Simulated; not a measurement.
**CH5MoNO2: one molecule under many settings**

Aim: run CH5MoNO2 under a spread of inputs, and see what each costs and gives.

Computed with an electronic-structure code, Gaussian basis. Level: the settings change from run to run.

**1. The geometry**

An earlier PBE0-D4 in a triple-zeta def2 set relaxation fixed the geometry. Mo takes a core potential in def2 sets; no spin-orbit term is included.

10 atoms, charge 0, spin multiplicity 1.

Atoms are counted from 1 here; the program's logs count them from 0.

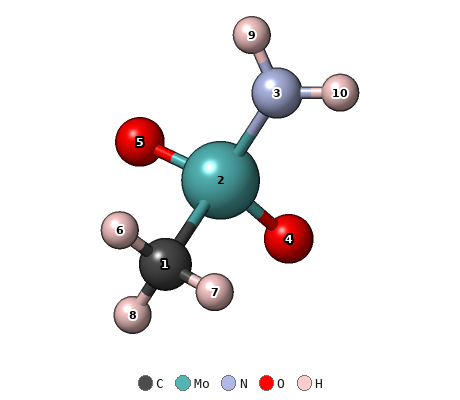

The geometry (carbon dark grey, molybdenum teal, nitrogen light blue, oxygen red, hydrogen pink); atoms are numbered from 1 in the order of the file.

**2. MP2/cc-pVTZ-DK**

This run has charge +1, multiplicity 2, atoms shaken by 0.08 Å, correlated electrons set to outside_noble_gas.

File in.yaml:

```yaml
crystal:
  periodic: [false, false, false]
  atoms:
    - {symbol: C, position_ang: [-1.478499, -0.253570, -0.091062]}
    - {symbol: Mo, position_ang: [0.321254, 0.270281, -0.435787]}
    - {symbol: N, position_ang: [1.602989, -0.236713, 0.718718]}
    - {symbol: O, position_ang: [0.684559, -0.393242, -2.125838]}
    - {symbol: O, position_ang: [0.397923, 2.083987, -0.676807]}
    - {symbol: H, position_ang: [-1.796086, 0.042424, 0.848121]}
    - {symbol: H, position_ang: [-1.548912, -1.414608, -0.033280]}
    - {symbol: H, position_ang: [-2.158336, 0.037355, -0.645891]}
    - {symbol: H, position_ang: [2.009465, 0.307667, 1.506590]}
    - {symbol: H, position_ang: [2.233478, -1.014185, 0.671601]}
basis:
  gaussian: {orbitals: cc-pVTZ-DK}
total_charge: 1
magnetization: {spin_polarized: true, initial_magnetization: 1}
hamiltonian: {xc: {name: HF}}
correlation: {method: mp2, electrons: outside_noble_gas}
```

The run is started by

```bash
dft run in.yaml --threads 4 --pin off --events-out ev --progress --plain --max-ram 10444MiB
```

What it wrote:

```text
Functional definition: HF
  name "HF"
  cite "Fock, Z. Phys. 61, 126 (1930) doi:10.1007/BF01340294"
  parent pbe
  exchange = exact_x
  correlation = 0
1663 factors; integrals over basis functions are off by at most 9.7e-4 eV
mean field evaluation 1: about -116740.0799 eV, gradient 7.0e1 eV
mean field evaluation 2: about -116740.0836 eV, gradient 7.0e1 eV
mean field evaluation 4: about -116758.1102 eV, gradient 1.4e1 eV
mean field evaluation 8: about -116759.4496 eV, gradient 1.4e0 eV
mean field evaluation 16: about -116762.1277 eV, gradient 1.7e0 eV
mean field evaluation 32: about -116763.0014 eV, gradient 1.1e0 eV
mean field evaluation 64: about -116702.8137 eV, gradient 9.1e1 eV
mean field evaluation 96: about -116759.4356 eV, gradient 2.7e0 eV
mean field evaluation 128: about -116762.8707 eV, gradient 3.1e-1 eV
mean field evaluation 160: about -116762.3444 eV, gradient 2.3e0 eV
mean field evaluation 192: about -116762.2503 eV, gradient 6.4e-1 eV
mean field evaluation 224: about -116761.1808 eV, gradient 9.9e-1 eV
mean field evaluation 256: about -116763.0246 eV, gradient 1.9e-1 eV
mean field evaluation 288: about -116763.0211 eV, gradient 1.7e-1 eV
mean field evaluation 320: about -116758.8560 eV, gradient 1.1e1 eV
mean field evaluation 352: about -116763.0131 eV, gradient 1.5e-1 eV
mean field evaluation 384: about -116759.4935 eV, gradient 6.5e-1 eV
mean field evaluation 416: about -116759.7129 eV, gradient 7.9e-2 eV
mean field -116763.02936703 eV, -4290.9621844145 hartree, gradient 3.8e-6 eV, S^2 1.495545; 19 other end points of the search recorded, 0 dependent functions left out
22 core orbitals not correlated: weight in the atoms' cores, before any rotation towards them, 0.986 or more for the frozen orbitals, at most 0.013 for the correlated occupied ones
reference -116763.02936703 eV, -4290.9621844145 hartree; 16, 15 occupied and 229, 230 virtual orbitals, 1663 factors
second order -28.08963812 eV of doubles, -0.00000000 eV of singles
Total energy: -116791.11900515 eV, -4291.9944595754 hartree
Relativity: scalar
```

Run time: 2.9 min. Hardware: 4 threads of AMD EPYC 9R14, shared host; peak memory 1.1 GiB.

⟨S²⟩ 1.496. The spin excess of 0.75 shows a contaminated determinant.

**3. B2GP-PLYP/def2-TZVPP**

Set apart from the defaults: atoms shaken by 0.08 Å.

File in.yaml:

```yaml
crystal:
  periodic: [false, false, false]
  atoms:
    - {symbol: C, position_ang: [-1.460365, -0.135389, 0.092827]}
    - {symbol: Mo, position_ang: [0.402388, 0.233841, -0.526562]}
    - {symbol: N, position_ang: [1.838884, -0.128938, 0.875798]}
    - {symbol: O, position_ang: [0.670708, -0.435952, -1.924672]}
    - {symbol: O, position_ang: [0.467642, 2.186726, -0.676426]}
    - {symbol: H, position_ang: [-1.764065, 0.136331, 0.961048]}
    - {symbol: H, position_ang: [-1.455876, -1.215509, 0.174510]}
    - {symbol: H, position_ang: [-2.230497, 0.156246, -0.678346]}
    - {symbol: H, position_ang: [2.000282, 0.370046, 1.474880]}
    - {symbol: H, position_ang: [2.198231, -1.031628, 0.690251]}
basis:
  gaussian: {orbitals: def2-TZVPP}
hamiltonian: {xc: {name: B2GP-PLYP}}
```

Launched as before.

What it wrote:

```text
Functional definition: B2GP-PLYP
  name "B2GP-PLYP"
  cite "Karton, Tarnopolsky, Lamère, Schatz & Martin, J. Phys. Chem. A 112, 12868 (2008) doi:10.1021/jp801805p"
  cite "Becke, Phys. Rev. A 38, 3098 (1988) doi:10.1103/PhysRevA.38.3098"
  cite "Lee, Yang & Parr, Phys. Rev. B 37, 785 (1988) doi:10.1103/PhysRevB.37.785"
  parameter a = 0.65
  parameter c = 0.36
  exchange = (1 - a)*b88_x + a*exact_x
  correlation = (1 - c)*lyp_c + c*(mp2_os + mp2_ss)
1557 factors; integrals over basis functions are off by at most 9.9e-4 eV
mean field evaluation 1: about -8513.6182 eV, gradient 1.1e2 eV
mean field evaluation 2: about -8513.8007 eV, gradient 1.1e2 eV
mean field evaluation 4: about -8528.3977 eV, gradient 5.5e1 eV
mean field evaluation 8: about -8534.7049 eV, gradient 1.8e0 eV
mean field evaluation 16: about -8534.7485 eV, gradient 4.1e-2 eV
mean field evaluation 32: about -8534.7486 eV, gradient 7.2e-6 eV
mean field evaluation 64: about -8534.7103 eV, gradient 7.6e-1 eV
mean field -8534.74856778 eV, -313.6462248055 hartree, gradient 7.2e-6 eV, S^2 0.000000; 1 other end points of the search recorded, 0 dependent functions left out; unrestricted orbitals would lower it
4 core orbitals not correlated: weight in the atoms' cores, before any rotation towards them, 1.000 or more for the frozen orbitals, at most 0.000 for the correlated occupied ones
reference -8534.74871532 eV, -313.6462302274 hartree; 20, 20 occupied and 226, 226 virtual orbitals, 1557 factors
second order -49.06526410 eV of doubles, -0.00000000 eV of singles
Total energy: -8552.41221039 eV, -314.2953516987 hartree
```

Wall time 6.5 s (4 threads of AMD EPYC 9R14, shared host); peak memory 0.81 GiB.

**4. wB97M-V/def2-mTZVP**

Options: coordinates scaled by 1.05.

File in.yaml:

```yaml
crystal:
  periodic: [false, false, false]
  atoms:
    - {symbol: C, position_ang: [-1.604954, -0.256052, 0.009410]}
    - {symbol: Mo, position_ang: [0.418250, 0.394391, -0.608381]}
    - {symbol: N, position_ang: [1.704534, -0.205623, 0.827255]}
    - {symbol: O, position_ang: [0.728049, -0.396683, -2.155171]}
    - {symbol: O, position_ang: [0.340087, 2.152320, -0.742187]}
    - {symbol: H, position_ang: [-1.878607, 0.227508, 1.013036]}
    - {symbol: H, position_ang: [-1.631447, -1.398432, 0.110603]}
    - {symbol: H, position_ang: [-2.366315, 0.069056, -0.784834]}
    - {symbol: H, position_ang: [2.073485, 0.437176, 1.586476]}
    - {symbol: H, position_ang: [2.304068, -1.077315, 0.746944]}
basis:
  gaussian: {orbitals: def2-mTZVP}
hamiltonian: {xc: {name: wB97M-V}}
output: {forces: true}
```

Same command.

What it wrote:

```text
Functional definition: wB97M-V
  name "wB97M-V"
  cite "Mardirossian & Head-Gordon, J. Chem. Phys. 144, 214110 (2016) doi:10.1063/1.4952647"
  cite "Becke, J. Chem. Phys. 107, 8554 (1997) doi:10.1063/1.475007"
  cite "Vydrov & Van Voorhis, J. Chem. Phys. 133, 244103 (2010) doi:10.1063/1.3521275"
  # Of w^i u^j: cxij and so on, Table III.
  parameter omega = 0.3/bohr
  parameter cx = 0.15
  parameter cx01 = 1.007
  parameter cx10 = 0.259
  parameter css00 = 0.443
  parameter css04 = -1.437
  parameter css10 = -4.535
  parameter css20 = -3.390
  parameter css43 = 4.278
  parameter cos00 = 1.000
  parameter cos10 = 1.358
  parameter cos20 = 2.924
  parameter cos21 = -8.812
  parameter cos60 = -1.390
  parameter cos61 = 9.142
  parameter b = 6.0
  parameter c = 0.01
  gx(w, u) = 1 - cx + cx01*u + cx10*w
  gss(w, u) = css00 + css04*u^4 + css10*w + css20*w^2 + css43*w^4*u^3
  gos(w, u) = cos00 + cos10*w + (cos20 + cos21*u)*w^2 + (cos60 + cos61*u)*w^6
  exchange = spin_sum(e_x_unif_sr(omega)*gx(b97_w, b97_u_x)) + cx*exact_x_sr(omega) + exact_x_lr(omega)
  correlation = spin_sum(e_c_pw_mod_same_spin*gss(b97_w, b97_u_same))
      + integral(e_c_pw_mod_opposite_spin*gos(b97_w_opposite, b97_u_opposite)) + vv10(b, c)
1168 factors; their error is unknown
378 factors; integrals over basis functions are off by at most 1.1e-5 eV
mean field evaluation 1: about -8536.4990 eV, gradient 1.1e2 eV
mean field evaluation 2: about -8399.2190 eV, gradient 3.0e2 eV
mean field evaluation 4: about -8556.9914 eV, gradient 1.8e1 eV
mean field evaluation 8: about -8557.5926 eV, gradient 1.4e-1 eV
mean field evaluation 16: about -8557.6194 eV, gradient 1.3e-3 eV
mean field -8557.61941019 eV, -314.4867127615 hartree, gradient 5.8e-5 eV, S^2 0.000000; 0 other end points of the search recorded, 0 dependent functions left out
the calculation of the forces begins
reference -8557.61950078 eV, -314.4867160908 hartree; 24, 24 occupied and 110, 110 virtual orbitals, 1168 factors
Total energy: -8557.61950078 eV, -314.4867160908 hartree
Atom 0 at    -1.604954    -0.256052     0.009410 Å, force    -0.299643    -0.050741     0.009647 eV/Å
Atom 1 at     0.418250     0.394391    -0.608381 Å, force     0.826035     1.098841    -1.755739 eV/Å
Atom 2 at     1.704534    -0.205623     0.827255 Å, force     0.149609     0.198100    -0.316438 eV/Å
Atom 3 at     0.728049    -0.396683    -2.155171 Å, force    -0.746752     1.703702     3.402032 eV/Å
Atom 4 at     0.340087     2.152320    -0.742187 Å, force     0.100437    -3.863085     0.316203 eV/Å
Atom 5 at    -1.878607     0.227508     1.013036 Å, force     0.409516    -0.700069    -1.451733 eV/Å
Atom 6 at    -1.631447    -1.398432     0.110603 Å, force     0.051374     1.655872    -0.144121 eV/Å
Atom 7 at    -2.366315     0.069056    -0.784834 Å, force     1.107265    -0.475887     1.160451 eV/Å
Atom 8 at     2.073485     0.437176     1.586476 Å, force    -0.595462    -1.119439    -1.350765 eV/Å
Atom 9 at     2.304068    -1.077315     0.746944 Å, force    -1.002380     1.552707     0.130463 eV/Å
Dipole moment:     0.172980    -0.388104     0.747652 e Å
```

Run time: 4.5 s. Hardware: 4 threads of AMD EPYC 9R14, shared host; peak memory 0.48 GiB.

Largest force 3.877 eV/Å, dipole 4.13 D.

**5. RPA/ANO-RCC-VTZP**

Set apart from the defaults: charge +1, multiplicity 2, correlated electrons set to outside_noble_gas, high accuracy.

File in.yaml:

```yaml
crystal:
  periodic: [false, false, false]
  atoms:
    - {symbol: C, position_ang: [-1.528527, -0.243859, 0.008962]}
    - {symbol: Mo, position_ang: [0.398333, 0.375611, -0.579411]}
    - {symbol: N, position_ang: [1.623366, -0.195832, 0.787862]}
    - {symbol: O, position_ang: [0.693380, -0.377793, -2.052543]}
    - {symbol: O, position_ang: [0.323892, 2.049829, -0.706845]}
    - {symbol: H, position_ang: [-1.789149, 0.216674, 0.964796]}
    - {symbol: H, position_ang: [-1.553759, -1.331840, 0.105336]}
    - {symbol: H, position_ang: [-2.253633, 0.065768, -0.747461]}
    - {symbol: H, position_ang: [1.974748, 0.416358, 1.510930]}
    - {symbol: H, position_ang: [2.194351, -1.026014, 0.711375]}
basis:
  gaussian: {orbitals: ANO-RCC-VTZP}
total_charge: 1
magnetization: {spin_polarized: true, initial_magnetization: 1}
hamiltonian: {xc: {name: HF}}
correlation: {method: rpa, electrons: outside_noble_gas}
accuracy: high
```

The command is unchanged.

What it wrote:

```text
Functional definition: HF
  name "HF"
  cite "Fock, Z. Phys. 61, 126 (1930) doi:10.1007/BF01340294"
  parent pbe
  exchange = exact_x
  correlation = 0
5008 factors; integrals over basis functions are off by at most 4.4e-9 eV
mean field evaluation 1: about -116747.0858 eV, gradient 6.8e1 eV
mean field evaluation 2: about -116747.2897 eV, gradient 6.8e1 eV
mean field evaluation 4: about -116762.8267 eV, gradient 1.1e1 eV
mean field evaluation 8: about -116763.5310 eV, gradient 7.4e-1 eV
mean field evaluation 16: about -116763.9336 eV, gradient 2.5e0 eV
mean field evaluation 32: about -116764.4894 eV, gradient 2.8e-8 eV
mean field evaluation 64: about -116528.0760 eV, gradient 1.7e2 eV
mean field evaluation 96: about -116629.7696 eV, gradient 1.4e2 eV
mean field evaluation 128: about -116764.0646 eV, gradient 3.7e-1 eV
mean field evaluation 160: about -116764.3119 eV, gradient 3.4e-4 eV
mean field evaluation 192: about -116764.3150 eV, gradient 1.9e-3 eV
mean field evaluation 224: about -116763.6695 eV, gradient 2.0e-8 eV
mean field evaluation 256: about -116764.5820 eV, gradient 4.3e-7 eV
mean field evaluation 288: about -116764.5792 eV, gradient 1.6e-1 eV
mean field evaluation 320: about -116764.3093 eV, gradient 1.5e-1 eV
mean field evaluation 352: about -116763.8162 eV, gradient 1.8e0 eV
mean field evaluation 384: about -116761.0835 eV, gradient 7.2e0 eV
mean field evaluation 416: about -116764.1195 eV, gradient 1.5e0 eV
mean field evaluation 448: about -116763.5424 eV, gradient 4.1e-1 eV
mean field -116764.58201966 eV, -4291.0192433463 hartree, gradient 3.0e-8 eV, S^2 1.146169; 17 other end points of the search recorded, 0 dependent functions left out
22 core orbitals not correlated: weight in the atoms' cores, before any rotation towards them, 0.959 or more for the frozen orbitals, at most 0.034 for the correlated occupied ones
reference -116764.58201966 eV, -4291.0192433463 hartree; 16, 15 occupied and 220, 221 virtual orbitals, 5008 factors
Total energy: -116796.93477153 eV, -4292.2081850478 hartree
Relativity: scalar
```

It took 5.7 min on 4 threads of AMD EPYC 9R14, shared host; peak memory 2.9 GiB.

⟨S²⟩ 1.146. The spin excess of 0.40 shows a contaminated determinant.

**6. RPA/def2-mTZVP**

Changes to in.yaml since step 5:

```diff
@@ -14,7 +14,4 @@
 basis:
-  gaussian: {orbitals: ANO-RCC-VTZP}
-total_charge: 1
-magnetization: {spin_polarized: true, initial_magnetization: 1}
-hamiltonian: {xc: {name: HF}}
-correlation: {method: rpa, electrons: outside_noble_gas}
-accuracy: high
+  gaussian: {orbitals: def2-mTZVP}
+hamiltonian: {xc: {name: PBE0}}
+correlation: {method: rpa}
```

Launched as before.

What it wrote:

```text
Functional definition: PBE0
  name "PBE0"
  cite "Adamo & Barone, J. Chem. Phys. 110, 6158 (1999) doi:10.1063/1.478522"
  cite "Perdew, Burke & Ernzerhof, Phys. Rev. Lett. 77, 3865 (1996) doi:10.1103/PhysRevLett.77.3865"
  parent pbe
  parameter a = 0.25
  parameter kappa = 0.804
  parameter beta = 0.06672455060314922
  exchange = (1 - a)*pbe_x(kappa = kappa, mu = beta*pi^2/3) + a*exact_x
  correlation = pbe_c(beta = beta)
1311 factors; integrals over basis functions are off by at most 1.1e-3 eV
mean field evaluation 1: about -8533.1551 eV, gradient 1.1e2 eV
mean field evaluation 2: about -8533.2988 eV, gradient 1.1e2 eV
mean field evaluation 4: about -8548.4450 eV, gradient 5.8e1 eV
mean field evaluation 8: about -8555.7762 eV, gradient 1.1e0 eV
mean field evaluation 16: about -8555.8017 eV, gradient 3.2e-3 eV
mean field evaluation 32: about -8513.8111 eV, gradient 7.3e1 eV
mean field -8555.80173844 eV, -314.4199145568 hartree, gradient 3.4e-6 eV, S^2 0.000000; 0 other end points of the search recorded, 0 dependent functions left out
4 core orbitals not correlated: weight in the atoms' cores, before any rotation towards them, 1.000 or more for the frozen orbitals, at most 0.000 for the correlated occupied ones
reference -8503.99469381 eV, -312.5160407830 hartree; 20, 20 occupied and 110, 110 virtual orbitals, 1311 factors
Total energy: -8544.15427291 eV, -313.9918780937 hartree
```

Run time: 3.2 s. Hardware: 4 threads of AMD EPYC 9R14, shared host; peak memory 0.43 GiB.

**7. B2PLYP/def2-SVP**

Changes to in.yaml since step 6:

```diff
@@ -14,4 +14,4 @@
 basis:
-  gaussian: {orbitals: def2-mTZVP}
-hamiltonian: {xc: {name: PBE0}}
-correlation: {method: rpa}
+  gaussian: {orbitals: def2-SVP}
+hamiltonian: {xc: {name: B2PLYP}}
+output: {forces: true}
```

Launched as before.

What it wrote:

```text
Functional definition: B2PLYP
  name "B2PLYP"
  cite "Grimme, J. Chem. Phys. 124, 034108 (2006) doi:10.1063/1.2148954"
  cite "Becke, Phys. Rev. A 38, 3098 (1988) doi:10.1103/PhysRevA.38.3098"
  cite "Lee, Yang & Parr, Phys. Rev. B 37, 785 (1988) doi:10.1103/PhysRevB.37.785"
  parameter a = 0.53
  parameter c = 0.27
  exchange = (1 - a)*b88_x + a*exact_x
  correlation = (1 - c)*lyp_c + c*(mp2_os + mp2_ss)
1135 factors; integrals over basis functions are off by at most 1.1e-3 eV
mean field evaluation 1: about -8519.1582 eV, gradient 9.1e1 eV
mean field evaluation 2: about -8519.5523 eV, gradient 9.1e1 eV
mean field evaluation 4: about -8533.6865 eV, gradient 3.0e1 eV
mean field evaluation 8: about -8535.6717 eV, gradient 5.2e-1 eV
mean field evaluation 16: about -8535.7119 eV, gradient 2.1e-3 eV
mean field -8535.71188830 eV, -313.6816261816 hartree, gradient 1.9e-6 eV, S^2 0.000000; 0 other end points of the search recorded, 0 dependent functions left out
4 core orbitals not correlated: weight in the atoms' cores, before any rotation towards them, 1.000 or more for the frozen orbitals, at most 0.000 for the correlated occupied ones
reference -8535.71209031 eV, -313.6816336055 hartree; 20, 20 occupied and 88, 88 virtual orbitals, 1135 factors
second order -40.44333562 eV of doubles, -0.00000000 eV of singles
the calculation of the forces begins
Total energy: -8546.63179093 eV, -314.0829252016 hartree
Atom 0 at    -1.528527    -0.243859     0.008962 Å, force    -0.042486     0.008595    -0.026849 eV/Å
Atom 1 at     0.398333     0.375611    -0.579411 Å, force    -0.214538    -0.657886     1.127708 eV/Å
Atom 2 at     1.623366    -0.195832     0.787862 Å, force    -0.025959    -0.041182     0.066923 eV/Å
Atom 3 at     0.693380    -0.377793    -2.052543 Å, force     0.267724    -0.666928    -1.412857 eV/Å
Atom 4 at     0.323892     2.049829    -0.706845 Å, force    -0.073470     1.574278    -0.170466 eV/Å
Atom 5 at    -1.789149     0.216674     0.964796 Å, force    -0.086394     0.105737     0.236604 eV/Å
Atom 6 at    -1.553759    -1.331840     0.105336 Å, force    -0.029257    -0.270190     0.028030 eV/Å
Atom 7 at    -2.253633     0.065768    -0.747461 Å, force    -0.214745     0.061141    -0.169191 eV/Å
Atom 8 at     1.974748     0.416358     1.510930 Å, force     0.170349     0.200993     0.302955 eV/Å
Atom 9 at     2.194351    -1.026014     0.711375 Å, force     0.248775    -0.314556     0.017143 eV/Å
Dipole moment:     0.242502    -0.328975     0.660075 e Å
```

Run time: 3.9 s. Hardware: 4 threads of AMD EPYC 9R14, shared host; peak memory 0.43 GiB.

Largest force 1.585 eV/Å, dipole 3.73 D.

**8. wB97X/def2-TZVPD**

Options: atoms shaken by 0.03 Å, a point charge of 0.50 e beside it.

File in.yaml:

```yaml
crystal:
  periodic: [false, false, false]
  atoms:
    - {symbol: C, position_ang: [-1.528111, -0.300215, -0.036989]}
    - {symbol: Mo, position_ang: [0.466404, 0.346488, -0.515208]}
    - {symbol: N, position_ang: [1.632330, -0.199068, 0.731832]}
    - {symbol: O, position_ang: [0.687429, -0.373246, -2.042880]}
    - {symbol: O, position_ang: [0.297512, 2.095189, -0.678721]}
    - {symbol: H, position_ang: [-1.796527, 0.262762, 0.917863]}
    - {symbol: H, position_ang: [-1.582511, -1.338387, 0.129104]}
    - {symbol: H, position_ang: [-2.236316, 0.066361, -0.741169]}
    - {symbol: H, position_ang: [1.920538, 0.463063, 1.492688]}
    - {symbol: H, position_ang: [2.234904, -1.030018, 0.703255]}
basis:
  gaussian: {orbitals: def2-TZVPD, point_charges: [{charge: 0.50, position_ang: [5.299, -0.824, -0.646]}]}
hamiltonian: {xc: {name: wB97X}}
output: {forces: true}
```

The command is unchanged.

What it wrote:

```text
Functional definition: wB97X
  name "wB97X"
  cite "Chai & Head-Gordon, J. Chem. Phys. 128, 084106 (2008) doi:10.1063/1.2834918"
  cite "Becke, J. Chem. Phys. 107, 8554 (1997) doi:10.1063/1.475007"
  parameter omega = 0.3/bohr
  parameter cx = 0.157706
  parameter cx1 = 0.726479
  parameter cx2 = 1.04760
  parameter cx3 = -5.70635
  parameter cx4 = 13.2794
  parameter css1 = -4.33879
  parameter css2 = 18.2308
  parameter css3 = -31.7430
  parameter css4 = 17.2901
  parameter cos1 = 2.37031
  parameter cos2 = -11.3995
  parameter cos3 = 6.58405
  parameter cos4 = -3.78132
  # The coefficients of nought are those of the uniform gas.
  exchange = spin_sum(e_x_unif_sr(omega)*poly(b97_u_x, 1 - cx, cx1, cx2, cx3, cx4)) + cx*exact_x_sr(omega)
      + exact_x_lr(omega)
  correlation = spin_sum(e_c_pw_same_spin*poly(b97_u_same, 1, css1, css2, css3, css4))
      + integral(e_c_pw_opposite_spin*poly(b97_u_opposite, 1, cos1, cos2, cos3, cos4))
1316 factors; their error is unknown
448 factors; integrals over basis functions are off by at most 2.3e-5 eV
mean field evaluation 1: about -8542.5475 eV, gradient 1.0e2 eV
mean field evaluation 2: about -8444.7989 eV, gradient 2.7e2 eV
mean field evaluation 4: about -8561.3198 eV, gradient 1.5e1 eV
mean field evaluation 8: about -8561.7056 eV, gradient 1.4e-1 eV
mean field evaluation 16: about -8561.7622 eV, gradient 1.3e-3 eV
mean field -8561.76218061 eV, -314.6389567667 hartree, gradient 7.8e-5 eV, S^2 0.000000; 0 other end points of the search recorded, 0 dependent functions left out
the calculation of the forces begins
reference -8561.76212533 eV, -314.6389547350 hartree; 24, 24 occupied and 215, 215 virtual orbitals, 1316 factors
Total energy: -8561.76212533 eV, -314.6389547350 hartree
Atom 0 at    -1.528111    -0.300215    -0.036989 Å, force     0.923313     2.267765     2.070734 eV/Å
Atom 1 at     0.466404     0.346488    -0.515208 Å, force    -4.766193     4.747563    -6.209604 eV/Å
Atom 2 at     1.632330    -0.199068     0.731832 Å, force     3.928808    -0.937046     4.211424 eV/Å
Atom 3 at     0.687429    -0.373246    -2.042880 Å, force     0.285646     0.350825     1.631274 eV/Å
Atom 4 at     0.297512     2.095189    -0.678721 Å, force     0.652900    -3.825197     0.808460 eV/Å
Atom 5 at    -1.796527     0.262762     0.917863 Å, force     0.377710    -0.854503    -0.894866 eV/Å
Atom 6 at    -1.582511    -1.338387     0.129104 Å, force    -0.205452    -1.335715     0.107720 eV/Å
Atom 7 at    -2.236316     0.066361    -0.741169 Å, force    -0.416611     0.047826    -0.952652 eV/Å
Atom 8 at     1.920538     0.463063     1.492688 Å, force    -0.307964    -1.054370    -0.892556 eV/Å
Atom 9 at     2.234904    -1.030018     0.703255 Å, force    -0.512686     0.565169     0.200062 eV/Å
Dipole moment:     0.162424    -0.476518     0.889914 e Å
```

Run time: 6.5 s. Hardware: 4 threads of AMD EPYC 9R14, shared host; peak memory 0.89 GiB.

Largest force 9.155 eV/Å, dipole 4.91 D.

(Part 1 of 2 ends here.)
